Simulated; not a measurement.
# Electron–phonon scattering in P2W (Cmc2_1)

Question: is the lattice of P2W (Cmc2_1) stable, and if so, what are its coupling constant and resistivity?

Program: an electronic-structure code. Level of theory: DFT PBEsol, scalar-relativistic, plane waves, PAW; PAW set soft_1. Results are calculated unless marked as measured.

Experimental background.

For WP2 (single crystals grown by chemical vapour transport), “Large magnetoresistance in type-II Weyl semimetal WP2” (2017, arxiv:1708.08877) gives, by heat capacity: Sommerfeld coefficient γ (electronic term of C/T at low temperature (paper prints K^-1, C/T …) 1.5 ± 0.05 mJ/(mol K²).

Report form: the programs' logs are mostly left out.

## 1. Starting point

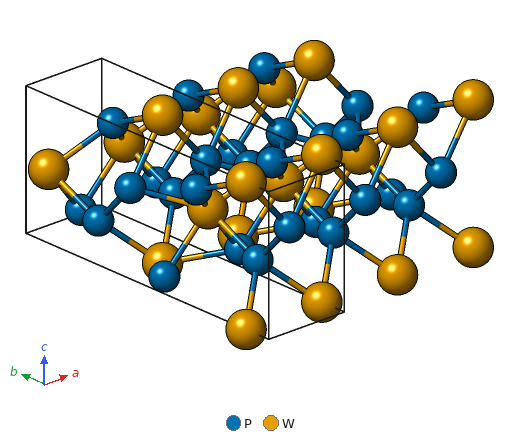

The starting structure, seen from a free direction (phosphorus blue, tungsten orange). 3×1×1 cells are drawn. This picture shows the conventional cell, with its axes. Some periodic images of atoms are drawn too.

## 2. Relaxing cell and atoms

Lattice constant and positions set the bands and the force constants, so the cell is relaxed first.

Contents of input.yaml:

```yaml
crystal:
  lattice:
    - [1.58245, -5.57995, 0.0]
    - [1.58245, 5.57995, 0.0]
    - [0.0, 0.0, 4.9732]
  atoms:
    - { symbol: P, position: [0.5701, 0.4299, 0.1167] }
    - { symbol: P, position: [0.4299, 0.5701, 0.6167] }
    - { symbol: P, position: [0.702, 0.298, 0.8003] }
    - { symbol: P, position: [0.298, 0.702, 0.3003] }
    - { symbol: W, position: [0.90686, 0.09314, 0.0] }
    - { symbol: W, position: [0.09314, 0.90686, 0.5] }
kpoints:
  mp_grid: { grid: [8, 8, 6] }
hamiltonian:
  xc: pbesol
  pseudopotentials: { kind: paw, paw: { folder: soft_1 }, xc_functional: pbe }
scf:
  occupations: { method: gaussian, width: 0.1 }
output:
  forces: true
  stress: true
  eigenvalues: true
relax:
  adjacent_minimum: "off"
  f_tol: 0.005
  max_steps: 80
  cell: { stress_tol: 0.05 }
```

Launch:

```sh
> dft run input.yaml --threads 16 --pin off --max-ram 92160MiB --backend cuda --events-out ev --progress --plain --runs-dir out --max-vram 78GiB
```

Run time: 4.7 s. Hardware: 1 × NVIDIA GB200 with 16 threads of Arm Neoverse V2, shared host; peak memory 1.1 GiB; 16 s of CPU time.

Relaxation path:

| step | energy less that of the first step (eV) | largest force component (eV/Å) | pressure (GPa) | volume (Å³) |
| --- | --- | --- | --- | --- |
| 1 | 0.0000 | 0.1390 | -2.04 | 87.83 |
| 2 | -0.0048 | 0.0727 | 1.30 | 86.25 |
| 3 | -0.0087 | 0.0280 | 0.06 | 86.87 |
| 4 | -0.0088 | 0.0168 | 0.02 | 86.89 |
| 5 | -0.0088 | 0.0086 | -0.05 | 86.91 |
| 6 | -0.0088 | 0.0009 | 0.00 | 86.89 |
| 7* | -0.0086 | 0.0009 | 0.00 | 86.89 |

Relaxation steps marked * repeat the geometry before them on a plane-wave basis chosen anew for their cell, so energy and pressure can jump there.

The run keeps the 4 symmetry operations that it works with, so distortions that break them were not tested.

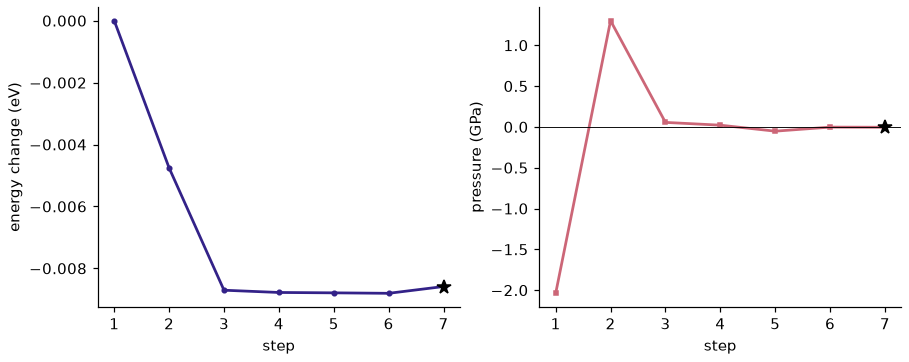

Energy and pressure along the relaxation. Stars mark steps on a basis chosen anew.

| conventional cell, symmetrised | before | after | change |
| --- | --- | --- | --- |
| a (Å) | 3.165 | 3.153 | -0.4 % |
| b (Å) | 11.160 | 11.130 | -0.3 % |
| c (Å) | 4.973 | 4.953 | -0.4 % |
| volume (Å³/atom) | 14.64 | 14.48 | -1.1 % |

The atoms that moved most (Å, as changes of fractional coordinates times the final cell):

| atom | dx | dy | dz | length |
| --- | --- | --- | --- | --- |
| P4 | 0.000 | 0.011 | -0.005 | 0.012 |
| P3 | 0.000 | -0.011 | -0.005 | 0.012 |

The relaxed structure:

```xyz
6
Lattice="1.5764 -5.5648 0.0000 1.5764 5.5648 0.0000 0.0000 0.0000 4.9526" Properties=species:S:1:pos:R:3 pbc="T T T"
P     1.5764   -0.7803    0.5810
P     1.5764    0.7803    3.0573
P     1.5764   -2.2594    3.9585
P     1.5764    2.2594    1.4822
W     1.5764   -4.5287    0.0021
W     1.5764    4.5287    2.4784
```

Numbers from this step:

* pressure: -0.004489 GPa
* volume per atom: 14.48 Å³/atom
* metallic on mesh: yes
* gap on the k-mesh: 0 eV

The largest force is now 8.7e-4 eV/Å and the largest stress component 0.0082 GPa.

## 3. Tight relaxation

Residual forces and stress shift phonon frequencies, so the cell is relaxed again, with tight thresholds and the mesh and smearing of this input.

Contents of input.yaml:

```yaml
crystal:
  lattice:
    - [1.5764114832, -5.5648251809, 0.0]
    - [1.5764114832, 5.5648251809, 0.0]
    - [0.0, 0.0, 4.9526160428]
  atoms:
    - { symbol: P, position: [0.5701059967, 0.4298940033, 0.1173073425] }
    - { symbol: P, position: [0.4298940033, 0.5701059967, 0.6173073425] }
    - { symbol: P, position: [0.7030044903, 0.2969955097, 0.7992777742] }
    - { symbol: P, position: [0.2969955097, 0.7030044903, 0.2992777742] }
    - { symbol: W, position: [0.9069065965, 0.0930934035, 0.0004148833] }
    - { symbol: W, position: [0.0930934035, 0.9069065965, 0.5004148833] }
kpoints:
  mp_grid: { grid: [10, 10, 6] }
hamiltonian:
  xc: pbesol
  pseudopotentials: { kind: paw, paw: { folder: soft_1 }, xc_functional: pbe }
scf:
  occupations: { method: methfessel_paxton, width: 0.2 }
output:
  forces: true
  stress: true
  eigenvalues: true
relax:
  adjacent_minimum: "off"
  f_tol: 0.001
  max_steps: 60
  cell: { stress_tol: 0.01 }
```

Wall time 5.4 s (1 × NVIDIA GB200 with 16 threads); peak memory 1.1 GiB; 19 s of CPU time.

Little changed from the start: no atom moved by 0.005 Å and no cell edge by 0.1 %.

This step gave:

```
pressure : -0.002535 GPa
```

The largest force is now 2.4e-4 eV/Å and the largest stress component 0.0037 GPa, small enough for phonons.

## 4. Lattice stability: q 2×2×2, k 6×6×4

Couplings are defined for a stable lattice alone, so phonons come first.

Contents of input.yaml:

```yaml
crystal:
  lattice:
    - [1.5753813543, -5.5683670626, 0.0]
    - [1.5753813543, 5.5683670626, 0.0]
    - [0.0, 0.0, 4.9513863041]
  atoms:
    - { symbol: P, position: [0.570115725, 0.429884275, 0.1173008883] }
    - { symbol: P, position: [0.429884275, 0.570115725, 0.6173008883] }
    - { symbol: P, position: [0.7030468207, 0.2969531793, 0.7993096439] }
    - { symbol: P, position: [0.2969531793, 0.7030468207, 0.2993096439] }
    - { symbol: W, position: [0.906782156, 0.093217844, 0.0003894677] }
    - { symbol: W, position: [0.093217844, 0.906782156, 0.5003894677] }
kpoints:
  mp_grid: { grid: [6, 6, 4] }
hamiltonian:
  xc: pbesol
  pseudopotentials: { kind: paw, paw: { folder: soft_1 }, xc_functional: pbe }
scf:
  occupations: { method: methfessel_paxton, width: 0.2 }
output:
  eigenvalues: true
phonons:
  method: dfpt
  qmesh: [2, 2, 2]
  temperatures: { t_max: 1000, t_step: 50 }
  qpath:
    path:
      - [[0.0, 0.0, 0.0], [-0.5, 0.5, 0.0]]
      - [[0.0, 0.0, 0.0], [0.0, 0.0, 0.5]]
    npoints: 6
```

The job ended after 4.5 s (1 × NVIDIA GB200 with 16 threads; peak memory 1.8 GiB; 15 s of CPU time).

Numbers from this step:

```yaml
zero_point_energy: 0.3233 eV/cell
share_of_imaginary_modes: 0
highest_frequency_on_the_path_or_at_a_solved_wavevector: 544.6 cm⁻¹
debye_temperature_second_moment: 585 K
```

Solved on the 2×2×2 mesh alone; all other wavevectors are interpolated. The phonon branches at the labelled points (cm⁻¹):

| point | branch 1 | branch 2 | branch 3 | branch 4 | branch 15 | branch 16 | branch 17 | branch 18 |
| --- | --- | --- | --- | --- | --- | --- | --- | --- |
| Γ | 0 | 0 | 0 | 162 | 394 | 445 | 508 | 537 |
| Y | 91 | 105 | 130 | 136 | 416 | 421 | 514 | 534 |
| jump to Γ | 0 | 0 | 0 | 162 | 394 | 445 | 508 | 537 |
| Z | 119 | 119 | 125 | 125 | 421 | 421 | 542 | 542 |

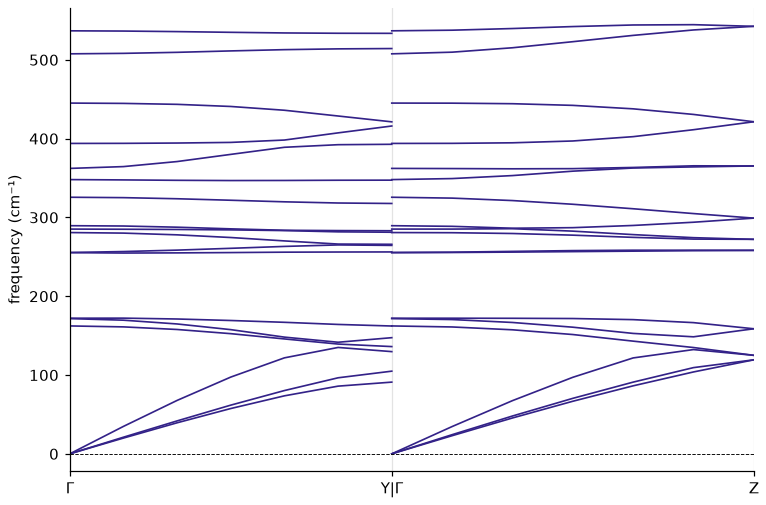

Phonon branches along the path.

Among the solved wavevectors the lowest mode, translations apart, is 91 cm⁻¹, so these are real on this k mesh.

## 5. Electron–phonon run: q 2×2×2, k 8×8×4, scattering 12×12×8

Phonons, couplings and the Boltzmann equation in one run.

input.yaml: that of step 4 with these lines changed.

```diff
@@ -13,3 +13,3 @@
 kpoints:
-  mp_grid: { grid: [6, 6, 4] }
+  mp_grid: { grid: [8, 8, 4] }
 hamiltonian:
@@ -30 +30,5 @@
     npoints: 6
+  electrical_resistivity:
+    mesh: [12, 12, 8]
+    temperatures: [20.0, 50.0, 80.0, 100.0, 150.0, 200.0, 273.0, 300.0, 400.0, 500.0, 600.0, 800.0]
+  superconductivity: { mesh: [12, 12, 8] }
```

The job ended after 26 s (1 × NVIDIA GB200 with 16 threads; peak memory 2.2 GiB).

This step gave:

```
zero point energy                                       : 0.3245 eV/cell
highest frequency on the path or at a solved wavevector : 546 cm⁻¹
Debye temperature (second moment)                       : 587 K
resistivity at 300 K                                    : 39.3 μΩ cm, mean of the axes
coupling constant λ                                     : 0.1819
density of states at the Fermi level                    : 0.5775 states/eV a spin and cell
log mean phonon energy ħω_log                           : 26.43 meV
transport coupling constant λ_tr                        : 0.1935, 0.1823, 0.1695 (xx, yy, zz)
Drude plasma energy                                     : 2.321, 1.838, 2.66 eV (xx, yy, zz)
resistivity times mean free path                        : 38.14, 77.43, 29.12 × 10⁻¹⁶ Ω m² (xx, yy, zz)
second-moment phonon energy ħω₂                         : 32.92 meV
```

Resistivity, by row:

| T (K) | ρ_xx (μΩ cm) | ρ_yy | ρ_zz | ρ by Ziman's lowest order, mean | ρ by relaxation times, mean | within 2 % of the coarser mesh |
| --- | --- | --- | --- | --- | --- | --- |
| 20 | 0.01281 | 0.01646 | 0.007184 | 0.0224 | 0.0181 | no |
| 50 | 0.695 | 0.9235 | 0.4466 | 1.01 | 0.7487 | no |
| 80 | 3.029 | 4.11 | 1.927 | 3.827 | 3.123 | no |
| 100 | 5.351 | 7.414 | 3.416 | 6.477 | 5.498 | no |
| 150 | 12.77 | 18.43 | 8.254 | 14.56 | 13.18 | no |
| 200 | 21.07 | 31.07 | 13.72 | 23.32 | 21.84 | no |
| 273 | 33.11 | 49.44 | 21.66 | 35.95 | 34.4 | no |
| 300 | 37.43 | 55.96 | 24.51 | 40.47 | 38.88 | no |
| 400 | 52.74 | 78.46 | 34.66 | 56.42 | 54.58 | no |
| 500 | 67.1 | 98.39 | 44.27 | 71.19 | 68.97 | no |
| 600 | 80.67 | 116.1 | 53.48 | 84.95 | 82.25 | no |
| 800 | 106.1 | 146.7 | 71.18 | 110.4 | 106.5 | no |

By its own test the run is not converged in the mesh. λ = 0.182 and 39.3 μΩ cm at 300 K. The run's own test puts 31 % between its two finest meshes on the component of the resistivity at 300 K that moves most, so it is not converged.

## 6. Coupling and resistivity: q 3×3×2, k 9×9×6, scattering 16×16×8

The next rung changes the q mesh, which sets the reach of the force constants and couplings; the k mesh of the density and its response; the scattering mesh, which samples the Fermi surface.

input.yaml: that of step 5 with these lines changed.

```diff
@@ -13,3 +13,3 @@
 kpoints:
-  mp_grid: { grid: [8, 8, 4] }
+  mp_grid: { grid: [9, 9, 6] }
 hamiltonian:
@@ -23,3 +23,3 @@
   method: dfpt
-  qmesh: [2, 2, 2]
+  qmesh: [3, 3, 2]
   temperatures: { t_max: 1000, t_step: 50 }
@@ -31,4 +31,4 @@
   electrical_resistivity:
-    mesh: [12, 12, 8]
+    mesh: [16, 16, 8]
     temperatures: [20.0, 50.0, 80.0, 100.0, 150.0, 200.0, 273.0, 300.0, 400.0, 500.0, 600.0, 800.0]
-  superconductivity: { mesh: [12, 12, 8] }
+  superconductivity: { mesh: [16, 16, 8] }
```

Wall time 92 s (1 × NVIDIA GB200 with 16 threads); peak memory 5.9 GiB; 9.8 min of CPU time.

This step gave:

| Quantity | Value |
| --- | --- |
| zero point energy | 0.3237 eV/cell |
| highest frequency on the path or at a solved wavevector | 545 cm⁻¹ |
| Debye temperature (second moment) | 586 K |
| resistivity at 300 K | 37.96 μΩ cm, mean of the axes |
| coupling constant λ | 0.1934 |
| density of states at the Fermi level | 0.5882 states/eV a spin and cell |
| log mean phonon energy ħω_log | 25.85 meV |
| transport coupling constant λ_tr | 0.1996, 0.1931, 0.1764 (xx, yy, zz) |
| Drude plasma energy | 2.334, 1.93, 2.701 eV (xx, yy, zz) |
| resistivity times mean free path | 38.48, 77.41, 28.73 × 10⁻¹⁶ Ω m² (xx, yy, zz) |
| second-moment phonon energy ħω₂ | 32.28 meV |

Some points of the scattering mesh along the symmetry lines, up to three branches each (those of largest λ), at most 39 rows; the frequencies are those of the scattering step, which can differ from the solved and plainly interpolated ones; single rows converge slowly. Mode couplings:

| q1 | q2 | q3 | branch | ħω (meV) | λ_q | half width (meV) |
| --- | --- | --- | --- | --- | --- | --- |
| -0.1875 | 0.1875 | 0 | 6 | 21.4 | 0.161 | 0.137 |
| -0.1875 | 0.1875 | 0 | 10 | 35.5 | 0.119 | 0.277 |
| -0.1875 | 0.1875 | 0 | 14 | 46.43 | 0.0846 | 0.337 |
| -0.3125 | 0.3125 | 0 | 3 | 14.17 | 0.158 | 0.0586 |
| -0.3125 | 0.3125 | 0 | 4 | 18.58 | 0.0763 | 0.0487 |
| -0.3125 | 0.3125 | 0 | 6 | 20.71 | 0.207 | 0.164 |
| -0.5 | 0.5 | 0 | 2 | 13.06 | 0.0571 | 0.018 |
| -0.5 | 0.5 | 0 | 5 | 17.44 | 0.591 | 0.332 |
| -0.5 | 0.5 | 0 | 9 | 33.18 | 0.048 | 0.0978 |
| 0 | 0 | 0.125 | 6 | 21.48 | 0.061 | 0.052 |
| 0 | 0 | 0.125 | 9 | 35.11 | 0.0279 | 0.0636 |
| 0 | 0 | 0.125 | 13 | 44.36 | 0.0377 | 0.137 |
| 0 | 0 | 0.5 | 3 | 15.58 | 0.00657 | 0.00295 |
| 0 | 0 | 0.5 | 4 | 15.58 | 0.00657 | 0.00295 |
| 0 | 0 | 0.5 | 13 | 45.45 | 0.00148 | 0.00566 |

The self-energy step met imaginary modes, so this run fell back to plain Fourier phonons and is not comparable with runs that kept it. By its own test the run is not converged in the mesh. λ = 0.193 and 38.0 μΩ cm at 300 K, against 0.182 and 39.3 in the run with q 2×2×2, k 8×8×4, scattering 12×12×8 (+6.3 % and -3.4 %). The run's own test puts 9 % between its two finest meshes on the component of the resistivity at 300 K that moves most, more than that change. By the run's own test λ moves by 23 % between its two finest scattering meshes.

## 7. Resistivity: q 4×4×3, k 12×12×9, scattering 16×16×12

input.yaml: that of step 6 with these lines changed.

```diff
@@ -13,3 +13,3 @@
 kpoints:
-  mp_grid: { grid: [9, 9, 6] }
+  mp_grid: { grid: [12, 12, 9] }
 hamiltonian:
@@ -23,3 +23,3 @@
   method: dfpt
-  qmesh: [3, 3, 2]
+  qmesh: [4, 4, 3]
   temperatures: { t_max: 1000, t_step: 50 }
@@ -31,4 +31,4 @@
   electrical_resistivity:
-    mesh: [16, 16, 8]
+    mesh: [16, 16, 12]
     temperatures: [20.0, 50.0, 80.0, 100.0, 150.0, 200.0, 273.0, 300.0, 400.0, 500.0, 600.0, 800.0]
-  superconductivity: { mesh: [16, 16, 8] }
+  superconductivity: { mesh: [16, 16, 12] }
```

The job ended after 7.2 min (1 × NVIDIA GB200 with 16 threads; peak memory 14 GiB; 21 min of CPU time).

This step gave:

```yaml
highest_frequency_on_the_path_or_at_a_solved_wavevector: 544.9 cm⁻¹
resistivity_at_300_k: 38.25 μΩ cm, mean of the axes
coupling_constant_lambda: 0.1977
density_of_states_at_the_fermi_level: 0.5744 states/eV a spin and cell
log_mean_phonon_energy_omega_log: 25.42 meV
transport_coupling_constant_lambda_tr: 0.2, 0.1894, 0.1784 (xx, yy, zz)
drude_plasma_energy: 2.372, 1.944, 2.597 eV (xx, yy, zz)
resistivity_times_mean_free_path: 37.62, 76.74, 29.98 × 10⁻¹⁶ Ω m² (xx, yy, zz)
second_moment_phonon_energy_omega: 31.98 meV
```

Solved on the 4×4×3 mesh alone; all other wavevectors are interpolated. Phonon branches along the path, in cm⁻¹:

| point | branch 1 | branch 2 | branch 3 | branch 4 | branch 15 | branch 16 | branch 17 | branch 18 |
| --- | --- | --- | --- | --- | --- | --- | --- | --- |
| Γ | 0 | 0 | 0 | 164 | 393 | 445 | 509 | 538 |
| Y | 91 | 105 | 128 | 137 | 415 | 420 | 515 | 534 |
| jump to Γ | 0 | 0 | 0 | 164 | 393 | 445 | 509 | 538 |
| Z | 120 | 120 | 124 | 124 | 422 | 422 | 543 | 543 |

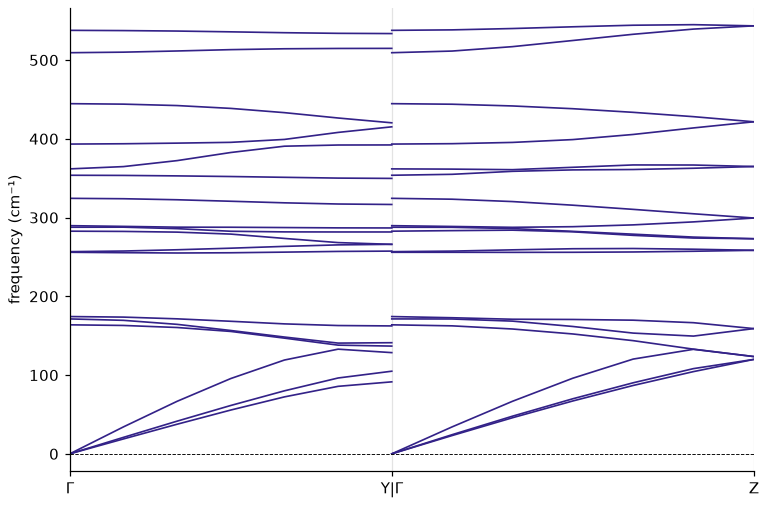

Phonon branches along the path.

The self-energy step met imaginary modes, so this run fell back to plain Fourier phonons and is not comparable with runs that kept it. By its own test the run is not converged in the mesh. λ = 0.198 and 38.2 μΩ cm at 300 K, against 0.193 and 38.0 in the run with q 3×3×2, k 9×9×6, scattering 16×16×8 (+2.2 % and +0.8 %). By the run's own test λ moves by 11 % between its two finest scattering meshes.

(Part 1 of 2 ends here.)

[Logs are printed without paths, hosts, clocks, repeated set-up lines and the standing remarks that a program may print on its own settings, such as how far it seeks lower states.]

[Hosts, paths, dates, database ids (printed as entryN), source tags and the programs' standing remarks are cut or masked in the printed files.]
